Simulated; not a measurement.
# S_O in MgO (Fm-3m), charge 0

Wanted: the geometry of S_O at charge 0 in MgO (Fm-3m), and the states that it brings. We take a cell of 54 host atoms with 1 O taken out and 1 S put in.

Method: plane-wave PAW DFT, r2SCAN; relaxation and single points of a defect supercell.

### Step 1. The structure

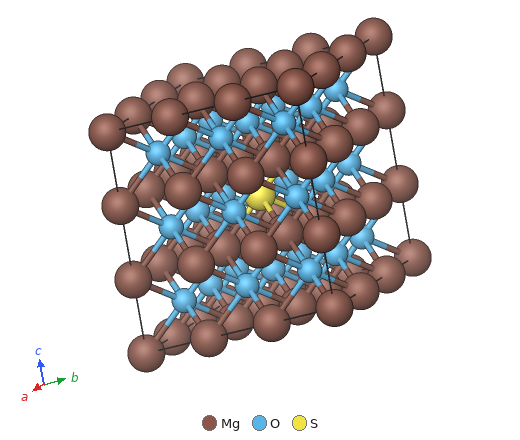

Start, viewed slightly off an axis; magnesium brown, oxygen blue, sulfur yellow. Bonds to atoms that aren't drawn are left out. Some periodic images of atoms are drawn too.

The cell holds 54 atoms: 27 Mg, 26 O and 1 S. Its edges and angles: a = 8.925 Å, b = 8.925 Å, c = 8.925 Å, α = 60.0°, β = 60.0°, γ = 60.0°. It derives from MgO (space group Fm-3m). Nearest the centre at fractional (0.500, 0.500, 0.500): S28 at 0.00 Å, Mg51 at 2.10 Å, Mg47 at 2.10 Å, Mg35 at 2.10 Å, Mg45 at 2.10 Å, Mg29 at 2.10 Å, Mg33 at 2.10 Å, O30 at 2.98 Å.

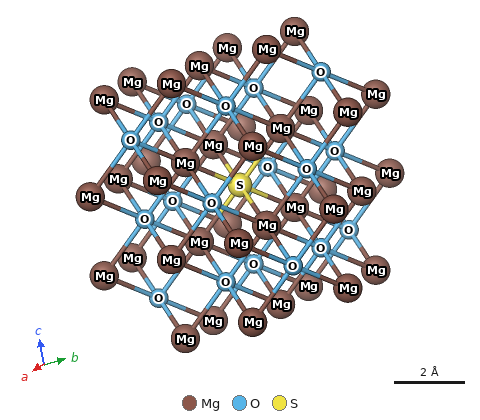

The atoms within 5 Å of the centre.

Known beforehand: the electronic dielectric constant, 3.24, and the static one, 10.37, from a response run on this crystal (DFPT, PBEsol) at that run's own cell.

The cell's shortest repeat is 8.9 Å.

### Step 2. Relaxation, r2SCAN

Random displacements of about 0.05 Å break the site symmetry at the start, so that the relaxation can reach a distorted minimum if there is one. Forces are taken at one point at (¼, ¼, ¼).

File q0.relax/input.yaml:

```yaml
crystal:
  lattice:
    - [0.0, 6.31124291, 6.31124291]
    - [6.31124291, 0.0, 6.31124291]
    - [6.31124291, 6.31124291, 0.0]
  atoms:
    - { symbol: Mg, position: [0.0, 0.0, 0.0] }
    - { symbol: O, position: [0.16666667, 0.16666667, 0.16666667] }
    - { symbol: Mg, position: [0.0, 0.0, 0.33333333] }
    - { symbol: O, position: [0.16666667, 0.16666667, 0.5] }
    - { symbol: Mg, position: [0.0, 0.0, 0.66666667] }
    - { symbol: O, position: [0.16666667, 0.16666667, 0.83333333] }
    - { symbol: Mg, position: [0.0, 0.33333333, 0.0] }
    - { symbol: O, position: [0.16666667, 0.5, 0.16666667] }
    - { symbol: Mg, position: [0.0, 0.33333333, 0.33333333] }
    - { symbol: O, position: [0.16666667, 0.5, 0.5] }
    - { symbol: Mg, position: [0.0, 0.33333333, 0.66666667] }
    - { symbol: O, position: [0.16666667, 0.5, 0.83333333] }
    - { symbol: Mg, position: [0.0, 0.66666667, 0.0] }
    - { symbol: O, position: [0.16666667, 0.83333333, 0.16666667] }
    - { symbol: Mg, position: [0.0, 0.66666667, 0.33333333] }
    - { symbol: O, position: [0.16666667, 0.83333333, 0.5] }
    - { symbol: Mg, position: [0.0, 0.66666667, 0.66666667] }
    - { symbol: O, position: [0.16666667, 0.83333333, 0.83333333] }
    - { symbol: Mg, position: [0.33333333, 0.0, 0.0] }
    - { symbol: O, position: [0.5, 0.16666667, 0.16666667] }
    - { symbol: Mg, position: [0.33333333, 0.0, 0.33333333] }
    - { symbol: O, position: [0.5, 0.16666667, 0.5] }
    - { symbol: Mg, position: [0.33333333, 0.0, 0.66666667] }
    - { symbol: O, position: [0.5, 0.16666667, 0.83333333] }
    - { symbol: Mg, position: [0.33333333, 0.33333333, 0.0] }
    - { symbol: O, position: [0.5, 0.5, 0.16666667] }
    - { symbol: Mg, position: [0.33333333, 0.33333333, 0.33333333] }
    - { symbol: S, position: [0.5, 0.5, 0.5] }
    - { symbol: Mg, position: [0.33333333, 0.33333333, 0.66666667] }
    - { symbol: O, position: [0.5, 0.5, 0.83333333] }
    - { symbol: Mg, position: [0.33333333, 0.66666667, 0.0] }
    - { symbol: O, position: [0.5, 0.83333333, 0.16666667] }
    - { symbol: Mg, position: [0.33333333, 0.66666667, 0.33333333] }
    - { symbol: O, position: [0.5, 0.83333333, 0.5] }
    - { symbol: Mg, position: [0.33333333, 0.66666667, 0.66666667] }
    - { symbol: O, position: [0.5, 0.83333333, 0.83333333] }
    - { symbol: Mg, position: [0.66666667, 0.0, 0.0] }
    - { symbol: O, position: [0.83333333, 0.16666667, 0.16666667] }
    - { symbol: Mg, position: [0.66666667, 0.0, 0.33333333] }
    - { symbol: O, position: [0.83333333, 0.16666667, 0.5] }
    - { symbol: Mg, position: [0.66666667, 0.0, 0.66666667] }
    - { symbol: O, position: [0.83333333, 0.16666667, 0.83333333] }
    - { symbol: Mg, position: [0.66666667, 0.33333333, 0.0] }
    - { symbol: O, position: [0.83333333, 0.5, 0.16666667] }
    - { symbol: Mg, position: [0.66666667, 0.33333333, 0.33333333] }
    - { symbol: O, position: [0.83333333, 0.5, 0.5] }
    - { symbol: Mg, position: [0.66666667, 0.33333333, 0.66666667] }
    - { symbol: O, position: [0.83333333, 0.5, 0.83333333] }
    - { symbol: Mg, position: [0.66666667, 0.66666667, 0.0] }
    - { symbol: O, position: [0.83333333, 0.83333333, 0.16666667] }
    - { symbol: Mg, position: [0.66666667, 0.66666667, 0.33333333] }
    - { symbol: O, position: [0.83333333, 0.83333333, 0.5] }
    - { symbol: Mg, position: [0.66666667, 0.66666667, 0.66666667] }
    - { symbol: O, position: [0.83333333, 0.83333333, 0.83333333] }
  host:
    repeats: [3, 3, 3]
    atoms:
      - { symbol: Mg, position: [0.0, 0.0, 0.0] }
      - { symbol: O, position: [0.5, 0.5, 0.5] }
basis:
  ecutwfc: 500
  xc_grid: 2
hamiltonian:
  xc: r2scan
  pseudopotentials: { kind: paw, paw: { folder: soft_1 } }
kpoints:
  mp_grid: { grid: [1, 1, 1], shift: [0.25, 0.25, 0.25] }
scf:
  occupations: { method: fixed }
  max_iter: 80
output:
  forces: true
  charged_corrections:
    epsilon: 3.24
    static_epsilon: 10.37
    defect_position: [0.5, 0.5, 0.5]
relax:
  f_tol: 0.02
  max_steps: 80
  random_displacement: { amplitude: 0.05, seed: 5595 }
checkpoint:
  write: "../q0.relax.run"
  compress: false
  write_wavefunctions: true
  write_every: 100000
```

The run is started by

```sh
$ dft run input.yaml --threads 4 --pin off --max-ram 7536MiB --backend cpu --events-out ev --progress --plain --runs-dir out
```

Numbers of over 12 decimals in the logs are rounded to 6 here.

Output:

```text
[... repeated set-up lines and file paths are left out, and long positions are rounded to six places ...]
Engine: dft, aarch64-unknown-linux-gnu
Pseudopotentials: kind: paw
Pseudopotential: Mg, paw, valence charge 10, recommended cutoff 500 eV (meta_gga), soft_1/Mg.paw
Pseudopotential: O, paw, valence charge 6, recommended cutoff 500 eV (meta_gga), soft_1/O.paw
Pseudopotential: S, paw, valence charge 6, recommended cutoff 500 eV (meta_gga), soft_1/S.paw
Functional definition: r2SCAN
  parameter k0 = 0.174
  parameter k1 = 0.065
  parameter a1 = 4.9479
  exchange = r2scan_x(k0 = k0, k1 = k1, a1 = a1)
  correlation = r2scan_c
Crystal: 54 atoms, lattice volume = 502.776 Å³
Basis set: ecut = 500 eV, 12675 PW (Γ), exchange–correlation on 144×144×144 points (8 copies of the dense FFT grid, shifted against one another)
Bands: 270, of which v1, the nominal top of the filled ones, is band 216 counted from 1 (215 counted from 0)
Symmetry: 1 space group operations
k-points: 1
Non-local potential: Mg, projectors of the file, l = 0: 3, l = 1: 2, l = 2: 1
Non-local potential: O, projectors of the file, l = 0: 2, l = 1: 2, l = 2: 1
Non-local potential: S, projectors of the file, l = 0: 2, l = 1: 2, l = 2: 1
PAW form: soft (Blöchl's): semilocal exchange-correlation on the pseudo side does not see the compensation charge
PAW frozen core: Mg, regenerated for the run's functional (the file was generated under x = pbe(κ = 0.804, μ = 0.219515), c = pbe(β = 0.066725))
PAW frozen core: O, regenerated for the run's functional (the file was generated under x = pbe(κ = 0.804, μ = 0.219515), c = pbe(β = 0.066725))
PAW frozen core: S, regenerated for the run's functional (the file was generated under x = pbe(κ = 0.804, μ = 0.219515), c = pbe(β = 0.066725))
PAW one-centre angular grid: Mg, 302 points (default); XC on 224 Gauss nodes
PAW one-centre angular grid: O, 302 points (default); XC on 160 Gauss nodes
PAW one-centre angular grid: S, 302 points (default); XC on 160 Gauss nodes
Initial density: superposition of atomic densities (chi_scale 0.1, normalization cell, long waves kept (reshape's long-wave potential 0.17 eV rms))
Initial wavefunctions: pseudopotential atomic-orbital guess
Functional: x = r2scan, c = r2scan; τ floored in thin density (d = 2e-4 eV/Å³)
SCF iter   1: F=—  HF=-67774.700370 eV  |F-HF|=—  |Δ(HF+E_count)|=         —  Δρ=7.92e-2  dr2=1.88e1  dr2_τ=1.89e0  ethr=3.10e-3  ⟨swp⟩=6.0  Hψ=782  notcnv=0  defer=50
preconditioner: auto → Resta (q_TF=auto, 2.660 Å⁻¹)  ε∞=3.1  [insulator: Δε(μ)=5.488 eV  Ē_g=16.917 eV  n_scr=168 (ndim 8)  ℏωp=24.3 eV  f_vac=0.000  ε∞_Penn≈3.1]
SCF iter   2: F=—  HF=-67781.407352 eV  |F-HF|=—  |Δ(HF+E_count)|=    6.71e0  Δρ=4.04e-2  dr2=5.64e0  dr2_τ=2.42e-1  ethr=3.10e-3  ⟨swp⟩=3.0  Hψ=483  notcnv=0  defer=51
SCF iter   3: F=—  HF=-67784.853705 eV  |F-HF|=—  |Δ(HF+E_count)|=    3.45e0  Δρ=1.02e-2  dr2=2.73e-1  dr2_τ=4.26e-2  ethr=1.31e-3  ⟨swp⟩=4.0  Hψ=483  notcnv=0  defer=52
SCF iter   4: F=—  HF=-67785.023109 eV  |F-HF|=—  |Δ(HF+E_count)|=   1.69e-1  Δρ=3.45e-3  dr2=5.07e-2  dr2_τ=6.42e-3  ethr=6.33e-5  ⟨swp⟩=4.0  Hψ=376  notcnv=0  defer=52
SCF iter   5: F=—  HF=-67785.020774 eV  |F-HF|=—  |Δ(HF+E_count)|=   2.34e-3  Δρ=8.11e-4  dr2=1.80e-3  dr2_τ=1.59e-4  ethr=1.17e-5  ⟨swp⟩=2.0  Hψ=329  notcnv=0  defer=52
SCF iter   6: F=—  HF=-67785.023754 eV  |F-HF|=—  |Δ(HF+E_count)|=   2.98e-3  Δρ=2.19e-4  dr2=1.57e-4  dr2_τ=2.05e-5  ethr=4.17e-7  ⟨swp⟩=2.0  Hψ=331  notcnv=0  defer=52
SCF iter   7: F=—  HF=-67785.023761 eV  |F-HF|=—  |Δ(HF+E_count)|=   7.94e-6  Δρ=6.00e-5  dr2=1.04e-5  dr2_τ=1.45e-6  ethr=3.62e-8  ⟨swp⟩=2.0  Hψ=329  notcnv=0  defer=52
SCF iter   8: F=-67785.023768 eV  HF=-67785.023768 eV  |F-HF|=1.28e-7  |Δ(HF+E_count)|=   6.33e-6  Δρ=8.97e-6  dr2=3.00e-7  dr2_τ=3.94e-8  ethr=2.31e-9  ⟨swp⟩=4.0  Hψ=787  notcnv=0
SCF 1 converged in 8 iterations: F = -67785.023768 eV  dr2 = 3.00e-7
  greatest PAW one-centre occupation: 1.000 electrons in one spin orbital (limit 2), on the Mg atom at site 32 (counted from 0), in its partial waves of l = 0
relax step   1: F+E_penalty+E_count = -67785.02376794 eV  Δ(F+E_penalty+E_count) = +0.000e0 eV  max|allowed force component| = 4.782e0 eV/Å  Δτ_max = 0.0000 Å  (8 SCF iters, dr2 threshold 1.00e-5 eV, accepted)
[... the SCF cycles and remarks between the steps are left out from here to the last step ...]
relax step   2: F+E_penalty+E_count = -67787.22501606 eV  Δ(F+E_penalty+E_count) = -2.201e0 eV  max|allowed force component| = 1.140e0 eV/Å  Δτ_max = 0.1350 Å  (6 SCF iters, dr2 threshold 1.00e-4 eV, accepted)
relax step   3: F+E_penalty+E_count = -67787.70217061 eV  Δ(F+E_penalty+E_count) = -4.772e-1 eV  max|allowed force component| = 1.326e-1 eV/Å  Δτ_max = 0.0700 Å  (6 SCF iters, dr2 threshold 8.12e-5 eV, accepted)
relax step   4: F+E_penalty+E_count = -67787.71161250 eV  Δ(F+E_penalty+E_count) = -9.442e-3 eV  max|allowed force component| = 5.983e-2 eV/Å  Δτ_max = 0.0131 Å  (6 SCF iters, dr2 threshold 1.10e-6 eV, accepted)
SCF iter   1: F=—  HF=-67787.712962 eV  |F-HF|=—  |Δ(HF+E_count)|=         —  Δρ=2.92e-4  dr2=3.02e-4  dr2_τ=5.64e-3  ethr=6.17e-7  ⟨swp⟩=5.0  Hψ=479  notcnv=0  defer=52
SCF iter   2: F=—  HF=-67787.712827 eV  |F-HF|=—  |Δ(HF+E_count)|=   1.36e-4  Δρ=1.56e-4  dr2=8.74e-5  dr2_τ=7.09e-6  ethr=6.99e-8  ⟨swp⟩=2.0  Hψ=398  notcnv=0  defer=52
SCF iter   3: F=—  HF=-67787.713398 eV  |F-HF|=—  |Δ(HF+E_count)|=   5.71e-4  Δρ=3.43e-5  dr2=3.45e-6  dr2_τ=1.05e-6  ethr=2.02e-8  ⟨swp⟩=2.0  Hψ=434  notcnv=0  defer=46
SCF iter   4: F=—  HF=-67787.713399 eV  |F-HF|=—  |Δ(HF+E_count)|=   1.13e-6  Δρ=1.33e-5  dr2=4.90e-7  dr2_τ=5.33e-8  ethr=7.98e-10  ⟨swp⟩=2.0  Hψ=331  notcnv=0  defer=46
SCF iter   5: F=—  HF=-67787.713399 eV  |F-HF|=—  |Δ(HF+E_count)|=   1.92e-7  Δρ=5.86e-6  dr2=1.29e-7  dr2_τ=1.34e-8  ethr=2.31e-11  ⟨swp⟩=5.0  Hψ=817  notcnv=0
SCF iter   6: F=-67787.713399 eV  HF=-67787.713399 eV  |F-HF|=1.00e-9  |Δ(HF+E_count)|=   1.05e-8  Δρ=1.25e-6  dr2=4.86e-9  dr2_τ=5.71e-10  ethr=2.31e-11  ⟨swp⟩=4.0  Hψ=647  notcnv=0
SCF 5 converged in 6 iterations: F = -67787.713399 eV  dr2 = 4.86e-9
relax step   5: F+E_penalty+E_count = -67787.71339917 eV  Δ(F+E_penalty+E_count) = -1.787e-3 eV  max|allowed force component| = 2.799e-3 eV/Å  Δτ_max = 0.0032 Å  (6 SCF iters, accepted)
NSCF: frozen V_eff on 1 k-points
the band table was solved once a step of the walk had ended and its energy, with any forces and stress, was formed, with the checks that follow a solve (1094 applications of the Hamiltonian). They found nothing against the state; [...]
iter 1 solved again at ethr=1.09e-12 eV; its pass at ethr=3.10e-3 eV (dr2=4.70e-9 eV) is discarded
SCF iter   1: F=—  HF=-67787.713399 eV  |F-HF|=—  |Δ(HF+E_count)|=         —  Δρ=1.25e-6  dr2=4.85e-9  dr2_τ=5.71e-10  ethr=1.09e-12  ⟨swp⟩=2.0  Hψ=933  notcnv=0
SCF iter   2: F=-67787.713399 eV  HF=-67787.713399 eV  |F-HF|=2.04e-10  |Δ(HF+E_count)|=  2.47e-10  Δρ=5.18e-7  dr2=8.98e-10  dr2_τ=1.33e-10  ethr=1.09e-12  ⟨swp⟩=3.0  Hψ=493  notcnv=0
SCF 6 converged in 2 iterations: F = -67787.713399 eV  dr2 = 8.98e-10
NSCF: frozen V_eff on 1 k-points
the band table was solved once a step of the walk had ended and its energy, with any forces and stress, was formed, with the checks that follow a solve (791 applications of the Hamiltonian). They found nothing against the state; [...]
SCF converged after 2 iterations
Free energy (F): -67787.713399 eV
Harris-Foulkes:  -67787.713399 eV  (|F-HF|=2.04e-10)
Internal energy: -67787.713399 eV  (E = F + TS)
E sigma→0 (E₀):  -67787.713399 eV
Fermi energy:    8.467372 eV
--- Per-component energies (eV) ---
  E_band       = -8330.366295
  E_kinetic    = 6561.900043
  E_local      = -45642.921381  (includes V_loc(G=0)·N_el)
  E_nonlocal   = 6645.014767
  E_hartree    = 15221.893787
  E_xc         = -2685.919449
  E_vxc        = -3835.732359  (∫ρ·V_xc dr)
  E_paw        = -13119.887696  (= ΣΔE_a)
  E_vpaw       = -2744.820487  (= ΣTr[D̂ρ^β])
  E_aug_tail   = 0.007105  (compensation charges beyond the density's cutoff)
  E_vtau       = 242.398696  (kinetic-family band-sum trace: ∫τ·v_τ [+ j·A + Jᵃ·Aᵃ] dr)
  E_ewald      = -34766.152721
  E_core_change = -1.647854  (= ΣΔE_core)
  E_smearing   = -0.000000  (= −TS)
  E_closure    = -0.000000  (closes the sum)
  Σ components = -67787.713399   (vs F -67787.713399, Δ=0.00e0)
--- Forces (eV/Å), atoms counted from 1 ---
  atom   1  Mg     0.00026018    -0.00020844    -0.00044643
  atom   2  O      0.00064615     0.00045684     0.00034004
  [... 9 atoms left out ...]
  atom  12  O     -0.00037773    -0.00043678     0.00007501
  [... 15 atoms left out ...]
  atom  28  S      0.00024968     0.00031405     0.00008911
  atom  29  Mg     0.00176916     0.00061311    -0.00311354
  atom  30  O      0.00162005     0.00120957     0.00082352
  [... 1 atom left out ...]
  atom  32  O      0.00019880     0.00016781    -0.00079914
  atom  33  Mg     0.00115216    -0.00266930     0.00014958
  [... 1 atom left out ...]
  atom  35  Mg     0.00258138    -0.00111398    -0.00077689
  [... 9 atoms left out ...]
  atom  45  Mg    -0.00246028     0.00058354     0.00002039
  [... 1 atom left out ...]
  atom  47  Mg    -0.00068168     0.00247008    -0.00106837
  [... 3 atoms left out ...]
  atom  51  Mg    -0.00109968    -0.00118383     0.00214233
  [... 3 atoms left out ...]
  max |Σ_I F_I| component: 1.71e-2 eV/Å
--- Band table (eV) ---
  k-point 0: bands = ["-67.0027", "-67.0013", "-67.0011", "-67.0011", [... 262 left out ...] "21.4320", "21.4868", "21.4869", "21.6208"]
--- Relaxed structure (5 steps of the walk, 5 accepted, 0 SCFs on fresh bases) ---
  F+E_penalty+E_count = -67787.71339917 eV   max|allowed force component| = 2.799e-3 eV/Å
  atoms:
    - { symbol: Mg, position: [-0.000447, 5.765781637693989e-5, 0.000177] }
    - { symbol: O, position: [0.165968, 0.166468, 0.166591] }
    [... 9 atoms left out ...]
    - { symbol: O, position: [0.161589, 0.500054, 0.838150] }
    [... 15 atoms left out ...]
    - { symbol: S, position: [0.499569, 0.500056, 0.500167] }
    - { symbol: Mg, position: [0.320170, 0.320628, 0.679614] }
    - { symbol: O, position: [0.499562, 0.500059, 0.838104] }
    [... 1 atom left out ...]
    - { symbol: O, position: [0.499562, 0.838034, 0.162195] }
    - { symbol: Mg, position: [0.320164, 0.679509, 0.320746] }
    [... 1 atom left out ...]
    - { symbol: Mg, position: [0.320118, 0.679464, 0.679591] }
    [... 9 atoms left out ...]
    - { symbol: Mg, position: [0.679035, 0.320645, 0.320749] }
    [... 1 atom left out ...]
    - { symbol: Mg, position: [0.678988, 0.320601, 0.679581] }
    [... 3 atoms left out ...]
    - { symbol: Mg, position: [0.678987, 0.679469, 0.320725] }
    [... 3 atoms left out ...]
```

Wall time 66 s (4 threads of Arm Neoverse V1, shared host); peak memory 1.5 GiB.

Relaxation path:

```tsv
step	energy less that of the first step (eV)	largest force component (eV/Å)
1	0.0000	4.7821
2	-2.2012	1.1398
3	-2.6784	0.1326
4	-2.6878	0.0598
5	-2.6896	0.0028
```

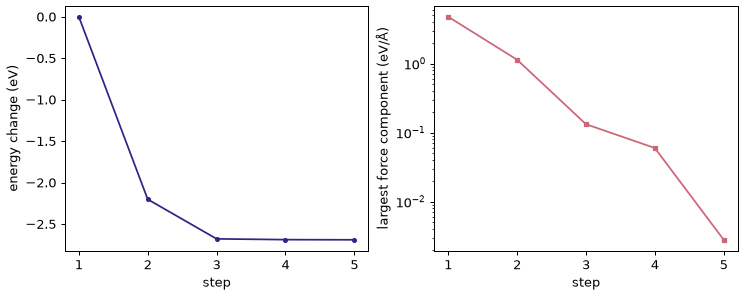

Energy and largest force along the relaxation.

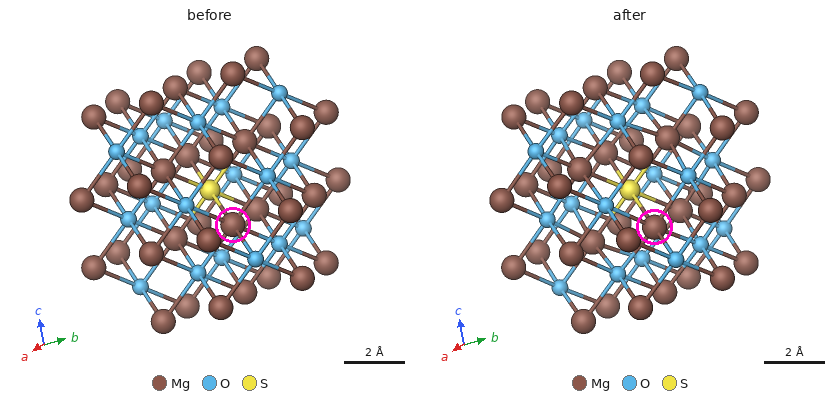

Before and after: the atoms that start within 5 Å of the centre. Mg51, which moves most, is ringed if it is among them.

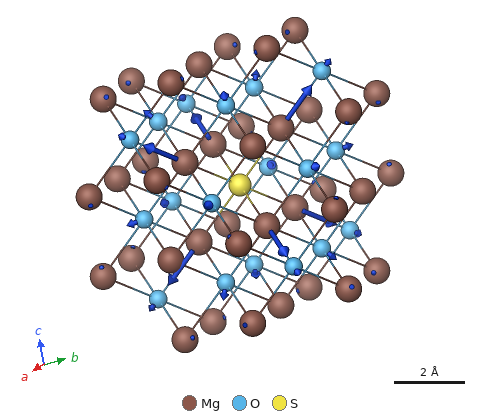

Displacements in the relaxation from the typed sites near the centre, exaggerated, the mean shift taken out; the longest in the cell stands for 0.16 Å.

The atoms that moved most (Å, from the sites as typed, ahead of the random displacement, the mean shift of all atoms taken out):

```tsv
atom	dx	dy	dz	length
Mg51	0.000	0.000	0.161	0.161
Mg45	-0.161	0.000	0.000	0.161
Mg47	0.000	0.161	0.000	0.161
Mg33	0.000	-0.161	0.000	0.161
Mg35	0.161	0.000	0.000	0.161
Mg29	0.000	0.000	-0.161	0.161
O40	-0.029	0.029	0.000	0.041
O44	-0.029	0.000	0.029	0.041
```

The largest force component ends at 0.0028 eV/Å, within the tolerance of 0.02 eV/Å. The energy fell by 2.69 eV, counted from the randomly displaced start.

Neighbours of S28 at the end:

```tsv
atom	distance (Å)
Mg33	2.265
Mg29	2.265
Mg45	2.265
Mg35	2.265
Mg51	2.265
Mg47	2.265
O26	3.016
O46	3.016
O22	3.016
O10	3.016
O34	3.016
O30	3.016
O44	3.017
O32	3.017
O16	3.017
O40	3.017
```

(Continued in part 2 of 2.)

[Logs are printed without paths, hosts, clocks, repeated set-up lines and the standing remarks that a program may print on its own settings, such as how far it seeks lower states.]

[Hosts, paths, dates, database ids (printed as entryN), source tags and the programs' standing remarks are cut or masked in the printed files.]

[A defect's name tells the site on which it was built; relaxed atoms can leave that site.]

[For some hosts the program warned that the k-mesh of the response run may be too coarse for force constants and the static dielectric constant; such warnings are not shown here.]
